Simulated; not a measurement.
# Energy along a hop: V_F in BaBrF

An F vacancy in BaBrF (P4/nmm), in a supercell of 48 atoms with charge +1. A path for an F atom between two relaxed sites was found by the nudged elastic band method with seven images, the highest of which climbs to the saddle (PBEsol). Points are images; the line only guides the eye.

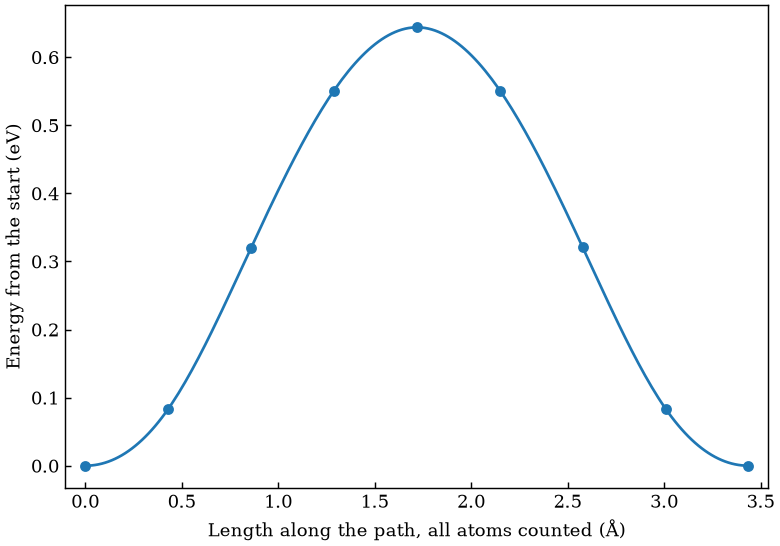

The barrier is 0.64 eV, the same both ways to within 0.01 eV. At the highest image the moving F atom is 2.41 Å from its nearest neighbour, a Ba atom, against 2.67 Å at the start. With an assumed attempt frequency of 10¹³ per second, that means about 3.2 × 10⁶ hops per second at 500 K. No image-charge correction is applied; it largely cancels along a path at fixed charge.

Values given without a source come from calculations.

The run (nudged elastic band, PBEsol, Ba16Br16F15, 47 atoms, charge +1, k-mesh 1×1×1, cutoff 420 eV) took 6.9 min on 4 threads of Arm Neoverse V2, shared host.
